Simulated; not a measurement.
# hypothetical ScMn2Pb2: which magnetic order is lowest

Aim: find out whether hypothetical ScMn2Pb2 carries moments, and which collinear order costs least.

Main program and level: unnamed code; PBEsol; plane-wave spin-polarised DFT, collinear, default PAW files, relaxation of atoms and cell.

### 1. The starting structure

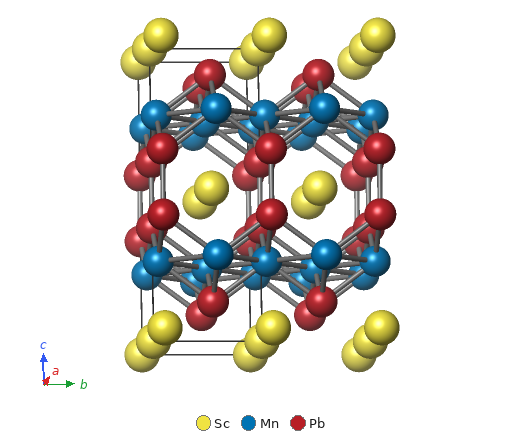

The starting structure, seen slightly off an axis (scandium yellow, manganese blue, lead red). 2×2×1 cells are drawn. This picture shows the conventional cell, with its axes. Some periodic images of atoms are drawn too.

Coordinates:

```cif
data_structure
_symmetry_space_group_name_H-M 'I4/mmm'
_symmetry_Int_Tables_number 139
_cell_length_a 4.0838
_cell_length_b 4.0838
_cell_length_c 11.0340
_cell_angle_alpha 90.000
_cell_angle_beta 90.000
_cell_angle_gamma 90.000
_cell_volume 184.02
loop_
_atom_site_label
_atom_site_type_symbol
_atom_site_symmetry_multiplicity
_atom_site_Wyckoff_symbol
_atom_site_fract_x
_atom_site_fract_y
_atom_site_fract_z
_atom_site_occupancy
Sc1 Sc 2 a 0.00000 0.00000 0.00000 1
Mn1 Mn 4 d 0.00000 0.50000 0.25000 1
Pb1 Pb 4 e 0.50000 0.50000 0.11238 1
```

### 2. A first, coarse relaxation

Lattice and positions are set free, within the symmetry that the program keeps.

The input, input.yaml:

```yaml
crystal:
  lattice:
    - [-2.041885, 2.041885, 5.516976]
    - [2.041885, -2.041885, 5.516976]
    - [2.041885, 2.041885, -5.516976]
  atoms:
    - { symbol: Sc, position: [0.0, 0.0, 0.0] }
    - { symbol: Mn, position: [0.75, 0.25, 0.5], spin: 3.5 }
    - { symbol: Mn, position: [0.25, 0.75, 0.5], spin: 3.5 }
    - { symbol: Pb, position: [0.61238208, 0.61238208, 0.0] }
    - { symbol: Pb, position: [0.38761792, 0.38761792, 0.0] }
magnetization:
  spin_polarized: true
kpoints:
  mp_grid: { grid: [10, 10, 10] }
hamiltonian:
  xc: pbesol
scf:
  occupations: { method: fermi_dirac, width: 0.05 }
  lower_state_search: "off"
relax:
  adjacent_minimum: "off"
  f_tol: 0.05
  max_steps: 40
  cell: { stress_tol: 0.5 }
```

The run is started by

```sh
$ dft run input.yaml --threads 2 --pin off --max-ram 5120MiB --backend cpu --events-out ev --progress --plain --runs-dir out
```

Numbers of over 12 decimals in the logs are rounded to 6 here.

Log:

```text
basis.fft_grid_basis auto: the FFT boxes are laid along the combinations [[1, 0, 1], [0, 1, 1], [0, 0, 1]] of the cell's own vectors, 4.084, 4.084 and 6.227 Å long. The dense box has 30×30×45 points. Along the cell's own vectors, as sized, it would have 45×45×45, 2.25 times as many. Of the 16 symmetry operations that the crystal satisfies within crystal.symmetry.tolerance (time reversal apart; of a slab, those that k [...]
Engine: dft, aarch64-unknown-linux-gnu
Pseudopotentials: kind: paw
Pseudopotential: Sc, paw, valence charge 11, recommended cutoff 420 eV (normal), Sc.paw
Pseudopotential: Mn, paw, valence charge 15, recommended cutoff 420 eV (normal), Mn.paw
Pseudopotential: Pb, paw, valence charge 14, recommended cutoff 420 eV (normal), Pb.paw
Functional definition: PBEsol
  exchange = pbesol_x
  correlation = pbesol_c
Crystal: 5 atoms, lattice volume = 92.008 Å³
Basis set: ecut = 420 eV, 1807 PW (Γ), FFT grids on a1+a3, a2+a3, a3, exchange–correlation on 60×60×90 points (8 copies of the dense FFT grid, shifted against one another)
Bands: 46, of which v1, the nominal top of the filled ones, is band 35 counted from 1 (34 counted from 0)
Symmetry: 16 space group operations
Space group: I4/mmm (ITA 139), of the structure as read, at distance tolerance 4.5e-5 Å
Magnetic group: BNS 139.531 (UNI 1191), of the structure as read, at distance tolerance 4.5e-5 Å
k-points: 102 of 1000
Non-local potential: Sc, projectors of the file, l = 0: 3, l = 1: 2, l = 2: 3, l = 3: 1
Non-local potential: Mn, projectors of the file, l = 0: 3, l = 1: 2, l = 2: 3, l = 3: 1
Non-local potential: Pb, projectors of the file, l = 0: 2, l = 1: 2, l = 2: 2, l = 3: 2
PAW form: soft (Blöchl's): semilocal exchange-correlation on the pseudo side does not see the compensation charge
PAW frozen core: Sc, regenerated for the run's functional, and the local potential with it (the file was generated under x = pbe(κ = 0.804, μ = 0.219515), c = pbe(β = 0.066725))
PAW frozen core: Mn, regenerated for the run's functional, and the local potential with it (the file was generated under x = pbe(κ = 0.804, μ = 0.219515), c = pbe(β = 0.066725))
PAW frozen core: Pb, regenerated for the run's functional, and the local potential with it (the file was generated under x = pbe(κ = 0.804, μ = 0.219515), c = pbe(β = 0.066725))
PAW one-centre angular grid: Sc, 590 points (default); XC on 64 Gauss nodes
PAW one-centre angular grid: Mn, 590 points (default); XC on 64 Gauss nodes
PAW one-centre angular grid: Pb, 590 points (default); XC on 64 Gauss nodes
Initial density: superposition of atomic densities (chi_scale 0.1, normalization cell, long waves kept (reshape's long-wave potential 0.00 eV rms))
Starting moments: Σ|m| = 7 μB on 2 of 5 sites
Initial wavefunctions: pseudopotential atomic-orbital guess
Functional: x = pbesol(κ = 0.804, μ = 0.123457), c = pbesol(β = 0.046)
SCF iter   1: F=—  HF=-33361.384017 eV  |F-HF|=—  |Δ(HF+E_count)|=         —  Δρ=1.38e-1 (↑5.83e-2 ↓1.38e-1)  dr2=5.28e1  dr2_m=1.65e0  M=4.327 μB ∫|m|=5.065 μB  β_m=0.30  ethr=3.10e-3  ⟨swp⟩=7.4  Hψ=39488  notcnv=0  defer=5
preconditioner: auto → Kerker (q_TF=auto, 2.601 Å⁻¹)  [metal: Δε(μ)=0.003 eV  Ē_g=10.606 eV  σ=0.050 eV  W_gap=0.02  n_scr=32 (ndim 8)  ℏωp=26.0 eV  f_vac=0.000  D(μ)=4.65/eV (n_scr^D=32)]
spin=Collinear: Kerker preconditioning applied to the charge; magnetization (m = ρ↑ − ρ↓) channel mixes plain (no charge-response kernel on spin).
SCF iter   2: F=—  HF=-33357.472880 eV  |F-HF|=—  |Δ(HF+E_count)|=    3.91e0  Δρ=6.90e-2 (↑6.90e-2 ↓3.65e-2)  dr2=9.72e0  dr2_m=6.81e-1  M=5.342 μB ∫|m|=6.311 μB  β_m=0.30  ethr=3.10e-3  ⟨swp⟩=4.2  Hψ=23304  notcnv=0  defer=488
[...]
relax step   2: F+E_penalty+E_count = -33356.72087359 eV  Δ(F+E_penalty+E_count) = -7.053e-1 eV  max|allowed force component| = 9.621e-1 eV/Å  Δτ_max = 0.0994 Å  P = +4.693 GPa  Ω = 97.897 Å³  energy of the carried Pulay correction = -9.741e-4 eV  (9 SCF iters, dr2 threshold 5.00e-7 eV, accepted)
[...]
relax step   4: F+E_penalty+E_count = -33357.09270157 eV  Δ(F+E_penalty+E_count) = -1.249e-1 eV  max|allowed force component| = 1.479e-1 eV/Å  Δτ_max = 0.0454 Å  P = +0.712 GPa  Ω = 99.369 Å³  energy of the carried Pulay correction = -1.208e-3 eV  (9 SCF iters, dr2 threshold 5.00e-7 eV, accepted)
[...]
relax step   6: F+E_penalty+E_count = -33357.11047128 eV  Δ(F+E_penalty+E_count) = -1.615e-2 eV  max|allowed force component| = 2.785e-2 eV/Å  Δτ_max = 0.0249 Å  P = +0.009 GPa  Ω = 99.660 Å³  energy of the carried Pulay correction = -1.254e-3 eV  (8 SCF iters, dr2 threshold 5.00e-7 eV, accepted)
[...]
relax step   8: F+E_penalty+E_count = -33357.13646385 eV  Δ(F+E_penalty+E_count) = -4.209e-3 eV  max|allowed force component| = 8.145e-3 eV/Å  Δτ_max = 0.0037 Å  P = -0.006 GPa  Ω = 100.143 Å³  energy of the carried Pulay correction = -7.391e-5 eV  (8 SCF iters, dr2 threshold 5.00e-7 eV, accepted)
[...]
relax step   9: F+E_penalty+E_count = -33357.13653644 eV  Δ(F+E_penalty+E_count) = -7.259e-5 eV  max|allowed force component| = 8.181e-3 eV/Å  Δτ_max = 0.0000 Å  P = -0.008 GPa  Ω = 100.143 Å³  stress off target by 3.04e-1 GPa  SCF on the basis re-selected at this cell (its energy is not comparable with the rows above)  (5 SCF iters)
basis re-selected at this cell: Δ(F+E_penalty+E_count) = -7.259e-5 eV, ΔP = -0.002 GPa vs the last step (what re-selecting the basis moved, of the pressure what is left beyond the Pulay correction that the steps carried, after the strain that the cell walked since its last selection, with what the two solves' SCF thresholds leave and, on support functions, any second-order correction that the steps lacked; it is no m [...]
SCF converged after 5 iterations
Magnetization: 4.8924 μB (36.9462 up, 32.0538 down)
Absolute magnetization: 6.2960 μB (∫|ρ↑−ρ↓|, with the PAW one-centre terms)
Spin contamination: 0.5218 ħ² per cell (⟨S²⟩ above its minimum at these occupations)
Per-site moments (μB) at R_I (Å): [(-0.264319, 1.293948), (2.684175, 1.094601), (2.684175, 1.094601), (-0.043946, 1.094601), (-0.043946, 1.094601)]
Free energy (F): -33357.136536 eV
Harris-Foulkes:  -33357.136536 eV  (|F-HF|=1.16e-10)
Internal energy: -33357.102041 eV  (E = F + TS)
E sigma→0 (E₀):  -33357.119289 eV
Entropy (-TS):   -0.034496 eV (-6.899 meV/atom)
Fermi energy:    13.377806 eV
--- Per-component energies (eV) ---
  E_band       = -647.003827
  E_kinetic    = 1462.282691
  E_local      = -7486.323255  (includes V_loc(G=0)·N_el)
  E_nonlocal   = 1283.811334
  E_hartree    = 3094.107380
  E_xc         = -766.106364
  E_vxc        = -683.705980  (∫ρ·V_xc dr)
  E_paw        = -24001.379606  (= ΣΔE_a)
  E_vpaw       = -1411.283782  (= ΣTr[D̂ρ^β])
  E_aug_tail   = 0.000090  (compensation charges beyond the density's cutoff)
  E_ewald      = -6944.086869
  E_core_change = 0.592559  (= ΣΔE_core)
  E_smearing   = -0.034496  (= −TS)
  E_closure    = 0.000000  (closes the sum)
  Σ components = -33357.136536   (vs F -33357.136536, Δ=0.00e0)
--- Forces (eV/Å), atoms counted from 1 ---
  atom   1  Sc     0.00000000     0.00000000     0.00000000
  atom   2  Mn     0.00000000     0.00000000     0.00000000
  atom   3  Mn     0.00000000     0.00000000     0.00000000
  atom   4  Pb     0.00000000    -0.00000000     0.00818094
  atom   5  Pb     0.00000000     0.00000000    -0.00818094
  max |Σ_I F_I| component: 4.34e-18 eV/Å
--- Stress (GPa, compression-positive) ---
       -0.163792       0.000000       0.000000
        0.000000      -0.163792      -0.000000
        0.000000       0.000000       0.304377
  P = ⅓ Tr σ = -0.0077 GPa (-0.077 kbar)
--- Relaxed structure (7 steps of the walk, 7 accepted, 2 SCFs on fresh bases) ---
  F+E_penalty+E_count = -33357.13653644 eV   max|allowed force component| = 8.181e-3 eV/Å   (the final SCF, on the basis selected at the relaxed cell)
  cell:  # Å, volume = 100.1426 Å³
    - [-1.957301, 1.957301, 6.534970]
    - [1.957301, -1.957301, 6.534970]
    - [1.957301, 1.957301, -6.534970]
  atoms:
    - { symbol: Sc, position: [0, 0, 0] }
    - { symbol: Mn, position: [0.750000, 0.25, 0.500000] }
    - { symbol: Mn, position: [0.25, 0.750000, 0.500000] }
    - { symbol: Pb, position: [0.612909, 0.612909, 0] }
    - { symbol: Pb, position: [0.387091, 0.387091, 0] }
```

Elapsed: 3.8 min, on 2 threads of Arm Neoverse V2, shared host; peak memory 0.86 GiB.

The steps of the relaxation:

| step | energy less that of the first step (eV) | largest force component (eV/Å) | pressure (GPa) | volume (Å³) |
| --- | --- | --- | --- | --- |
| 1 | 0.0000 | 3.2948 | 12.73 | 92.01 |
| 2 | -0.7053 | 0.9621 | 4.69 | 97.90 |
| 3 | -0.9523 | 0.4110 | 2.06 | 99.26 |
| 4 | -1.0772 | 0.1479 | 0.71 | 99.37 |
| 5 | -1.0788 | 0.4738 | -0.41 | 100.47 |
| 6 | -1.0949 | 0.0279 | 0.01 | 99.66 |
| 7* | -1.1167 | 0.0209 | 0.41 | 99.66 |
| 8 | -1.1209 | 0.0081 | -0.01 | 100.14 |
| 9* | -1.1210 | 0.0082 | -0.01 | 100.14 |

Relaxation steps marked * repeat the geometry before them on a plane-wave basis chosen anew for their cell, so energy and pressure can jump there.

Forces are held to the 16 operations that the run works with; a distortion that breaks them can't arise in this run.

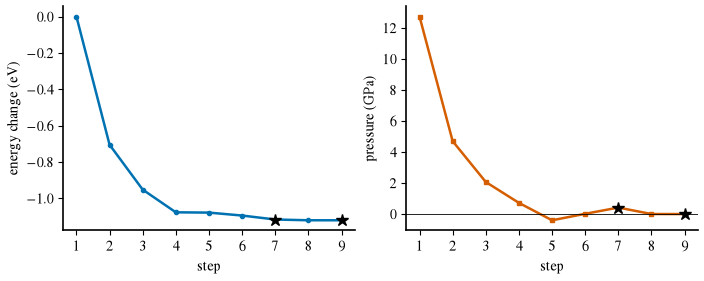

Energy and pressure along the relaxation. Stars mark steps on a basis chosen anew.

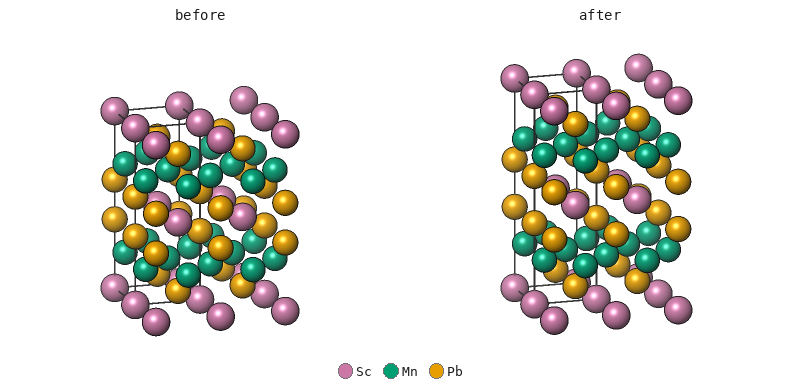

Before and after, at one scale.

| cell as run | before | after | change |
| --- | --- | --- | --- |
| a (Å) | 6.227 | 7.097 | +14.0 % |
| b (Å) | 6.227 | 7.097 | +14.0 % |
| c (Å) | 6.227 | 7.097 | +14.0 % |
| α (°) | 141.72 | 147.98 | +4.4 % |
| β (°) | 141.72 | 147.98 | +4.4 % |
| γ (°) | 55.26 | 45.91 | -16.9 % |
| volume (Å³/atom) | 18.40 | 20.03 | +8.8 % |

The relaxed structure:

```xyz
5
Lattice="-1.9573 1.9573 6.5350 1.9573 -1.9573 6.5350 1.9573 1.9573 -6.5350" Properties=species:S:1:pos:R:3 pbc="T T T"
Sc    0.0000    0.0000    0.0000
Mn    0.0000    1.9573    3.2675
Mn    1.9573    0.0000    3.2675
Pb    0.0000    0.0000    8.0107
Pb    0.0000    0.0000    5.0593
```

The relaxation ends with a largest force component of 0.0082 eV/Å and a pressure of -0.01 GPa.

### 3. Relaxing the structure

This relaxation starts from the cell in which the run before ended, with a plane-wave basis chosen for that cell.

input.yaml, the sections that differ from step 2:

```yaml
crystal:
  lattice:
    - [-1.95730113, 1.95730113, 6.53496984]
    - [1.95730113, -1.95730113, 6.53496984]
    - [1.95730113, 1.95730113, -6.53496984]
  atoms:
    - { symbol: Sc, position: [0.0, 0.0, 0.0] }
    - { symbol: Mn, position: [0.75, 0.25, 0.5], spin: 3.5 }
    - { symbol: Mn, position: [0.25, 0.75, 0.5], spin: 3.5 }
    - { symbol: Pb, position: [0.61290886, 0.61290886, 0.0] }
    - { symbol: Pb, position: [0.38709114, 0.38709114, 0.0] }
kpoints:
  mp_grid: { grid: [16, 16, 16] }
relax:
  adjacent_minimum: "off"
  f_tol: 0.01
  max_steps: 60
  cell: {}
# magnetization, hamiltonian, scf: as in step 2
```

Log:

```text
[...]
Crystal: 5 atoms, lattice volume = 100.143 Å³
Basis set: ecut = 420 eV, 1929 PW (Γ), FFT grids on a1+a3, a2+a3, a3, exchange–correlation on 54×54×96 points (8 copies of the dense FFT grid, shifted against one another)
Bands: 46, of which v1, the nominal top of the filled ones, is band 35 counted from 1 (34 counted from 0)
Symmetry: 16 space group operations
[...]
k-points: 349 of 4096
[...]
Starting moments: Σ|m| = 7 μB on 2 of 5 sites
[...]
SCF iter   1: F=—  HF=-33363.061773 eV  |F-HF|=—  |Δ(HF+E_count)|=         —  Δρ=1.37e-1 (↑6.15e-2 ↓1.37e-1)  dr2=6.85e1  dr2_m=1.61e0  M=4.291 μB ∫|m|=5.072 μB  β_m=0.30  ethr=3.10e-3  ⟨swp⟩=7.0  Hψ=130507  notcnv=0  defer=10
[...]
SCF iter  16: F=-33357.136377 eV  HF=-33357.136377 eV  |F-HF|=6.03e-8  |Δ(HF+E_count)|=   5.91e-9  Δρ=4.04e-6 (↑4.04e-6 ↓3.39e-6)  dr2=6.37e-8  dr2_m=5.06e-10  M=4.877 μB ∫|m|=6.271 μB  ethr=1.45e-10  ⟨swp⟩=2.1  Hψ=89833  notcnv=0
SCF 1 converged in 16 iterations: F = -33357.136377 eV  dr2 = 6.37e-8
[...]
relax step   1: F+E_penalty+E_count = -33357.13637696 eV  Δ(F+E_penalty+E_count) = +0.000e0 eV  max|allowed force component| = 1.383e-2 eV/Å  Δτ_max = 0.0000 Å  P = -0.050 GPa  Ω = 100.143 Å³  (16 SCF iters, dr2 threshold 1.00e-7 eV, accepted)
[...]
relax step   2: F+E_penalty+E_count = -33357.13720153 eV  Δ(F+E_penalty+E_count) = -8.246e-4 eV  max|allowed force component| = 7.371e-2 eV/Å  Δτ_max = 0.0041 Å  P = -0.016 GPa  Ω = 100.117 Å³  energy of the carried Pulay correction = +3.978e-6 eV  (8 SCF iters, dr2 threshold 2.08e-7 eV, accepted)
[...]
relax step   4: F+E_penalty+E_count = -33357.13826948 eV  Δ(F+E_penalty+E_count) = -3.458e-4 eV  max|allowed force component| = 1.185e-2 eV/Å  Δτ_max = 0.0013 Å  P = +0.108 GPa  Ω = 99.897 Å³  energy of the carried Pulay correction = +3.767e-5 eV  (8 SCF iters, dr2 threshold 2.88e-7 eV, accepted)
[...]
relax step   6: F+E_penalty+E_count = -33357.13832979 eV  Δ(F+E_penalty+E_count) = +1.874e-5 eV  max|allowed force component| = 3.660e-4 eV/Å  Δτ_max = 0.0000 Å  P = +0.003 GPa  Ω = 100.027 Å³  stress off target by 7.27e-3 GPa  SCF on the basis re-selected at this cell (its energy is not comparable with the rows above)  (6 SCF iters)
basis re-selected at this cell: Δ(F+E_penalty+E_count) = +1.874e-5 eV, ΔP = -0.001 GPa vs the last step (what re-selecting the basis moved, of the pressure what is left beyond the Pulay correction that the steps carried, after the strain that the cell walked since its last selection, with what the two solves' SCF thresholds leave and, on support functions, any second-order correction that the steps lacked; it is no m [...]
SCF converged after 6 iterations
Magnetization: 4.9133 μB (36.9567 up, 32.0433 down)
Absolute magnetization: 6.3082 μB (∫|ρ↑−ρ↓|, with the PAW one-centre terms)
[...]
Per-site moments (μB) at R_I (Å): [(-0.262745, 1.290043), (2.693055, 1.097859), (2.693055, 1.097859), (-0.042940, 1.097859), (-0.042940, 1.097859)]
Free energy (F): -33357.138330 eV
[...]
Internal energy: -33357.103678 eV  (E = F + TS)
E sigma→0 (E₀):  -33357.121004 eV
Entropy (-TS):   -0.034652 eV (-6.930 meV/atom)
Fermi energy:    13.401272 eV
[...]
--- Forces (eV/Å), atoms counted from 1 ---
  atom   1  Sc    -0.00000000    -0.00000000     0.00000000
  atom   2  Mn     0.00000000    -0.00000000     0.00000000
  atom   3  Mn    -0.00000000     0.00000000    -0.00000000
  atom   4  Pb    -0.00000000     0.00000000     0.00036597
  atom   5  Pb     0.00000000    -0.00000000    -0.00036597
  max |Σ_I F_I| component: 4.99e-18 eV/Å
--- Stress (GPa, compression-positive) ---
        0.000192       0.000000      -0.000000
        0.000000       0.000192       0.000000
       -0.000000       0.000000       0.007265
  P = ⅓ Tr σ = 0.0025 GPa (0.025 kbar)
--- Relaxed structure (5 steps of the walk, 5 accepted, 1 SCFs on fresh bases) ---
[...]
cell:  # Å, volume = 100.0272 Å³
    - [-1.943830, 1.943830, 6.618225]
    - [1.943830, -1.943830, 6.618225]
    - [1.943830, 1.943830, -6.618225]
  atoms:
    - { symbol: Sc, position: [0, 0, 0] }
    - { symbol: Mn, position: [0.750000, 0.250000, 0.500000] }
    - { symbol: Mn, position: [0.250000, 0.750000, 0.500000] }
    - { symbol: Pb, position: [0.612655, 0.612655, 0] }
    - { symbol: Pb, position: [0.387345, 0.387345, 0] }
```

Elapsed: 8.1 min, on 2 threads; peak memory 2 GiB.

The steps of the relaxation:

| step | energy less that of the first step (eV) | largest force component (eV/Å) | pressure (GPa) | volume (Å³) |
| --- | --- | --- | --- | --- |
| 1 | 0.0000 | 0.0138 | -0.05 | 100.14 |
| 2 | -0.0008 | 0.0737 | -0.02 | 100.12 |
| 3 | -0.0015 | 0.0282 | 0.26 | 99.71 |
| 4 | -0.0019 | 0.0118 | 0.11 | 99.90 |
| 5 | -0.0020 | 0.0004 | 0.00 | 100.03 |
| 6* | -0.0020 | 0.0004 | 0.00 | 100.03 |

Relaxation steps marked * repeat the geometry before them on a plane-wave basis chosen anew for their cell, so energy and pressure can jump there.

Forces are held to the 16 operations that the run works with; a distortion that breaks them can't arise in this run.

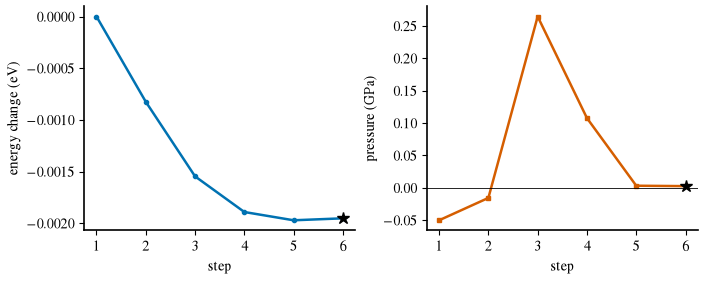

Energy and pressure along the relaxation. Stars mark steps on a basis chosen anew.

| conventional cell, symmetrised | before | after | change |
| --- | --- | --- | --- |
| a (Å) | 3.915 | 3.888 | -0.7 % |
| b (Å) | 3.915 | 3.888 | -0.7 % |
| c (Å) | 13.070 | 13.236 | +1.3 % |
| volume (Å³/atom) | 20.03 | 20.01 | -0.1 % |

Final coordinates:

```cif
data_structure
_symmetry_space_group_name_H-M 'P 1'
_symmetry_Int_Tables_number 1
_cell_length_a 7.1664
_cell_length_b 7.1664
_cell_length_c 7.1664
_cell_angle_alpha 148.524
_cell_angle_beta 148.524
_cell_angle_gamma 45.113
_cell_volume 100.03
loop_
_atom_site_label
_atom_site_type_symbol
_atom_site_fract_x
_atom_site_fract_y
_atom_site_fract_z
_atom_site_occupancy
Sc1 Sc 0.00000 0.00000 0.00000 1
Mn2 Mn 0.75000 0.25000 0.50000 1
Mn3 Mn 0.25000 0.75000 0.50000 1
Pb4 Pb 0.61265 0.61265 0.00000 1
Pb5 Pb 0.38735 0.38735 0.00000 1
```

The relaxation ends with a largest force component of 3.7e-4 eV/Å and a pressure of 0.00 GPa.

(Continued in part 2 of 2.)

[Logs and program files are shortened in this print: banners, set-up blocks, solver, clock and traceback lines can be left out without a mark of their own.]

[Logs are printed without paths, hosts, clocks, repeated set-up lines and the standing remarks that a program may print on its own settings, such as how far it seeks lower states.]

[Hosts, paths, dates, database ids (printed as entryN), source tags and the programs' standing remarks are cut or masked in the printed files.]

[Where a cell is said to come from a database of computed structures, the database is the Materials Project.]
